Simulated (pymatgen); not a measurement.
# Site occupancy in a powder pattern: Mn for Mg in LiMg

LiMg (space group Amm2, No. 38); a = 4.922 Å, b = 3.302 Å and c = 14.817 Å (computed by DFT). Kinematic patterns for X-rays of 0.5 Å, with 10 %, 20 % and 30 % of the Mg atoms replaced at random by Mn. Each pattern is scaled to its strongest line.

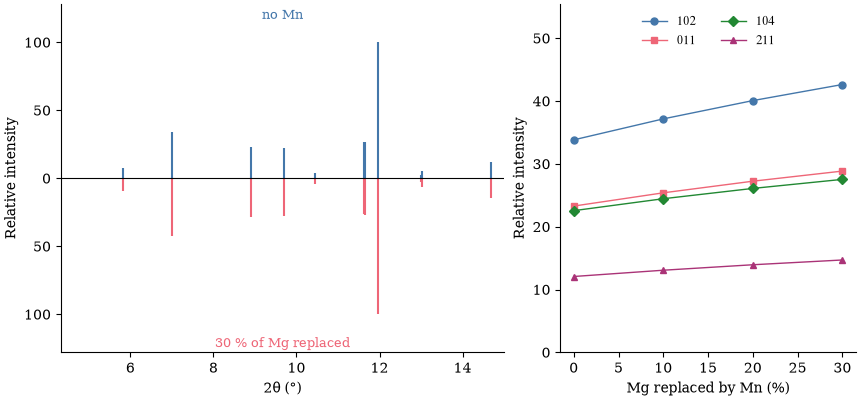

(102) at 6.99° changes most, from 34 % of the strongest line to 43 %. Mn has 25 electrons, Mg 12, so the site scatters X-rays more strongly, and lines in which it adds to or cancels the other atoms grow or fade. The cell was kept fixed, so the lines stay where they are; in a real solid solution the lattice constants would change too and shift them. Whether LiMg takes this structure at room conditions isn't tested here.

Wall times of the underlying runs (pymatgen, X-ray powder pattern, LiMg): 4 runs, 2.9 to 3.1 s each, on 1 thread of AMD EPYC 7R43 (Zen 3), shared host.
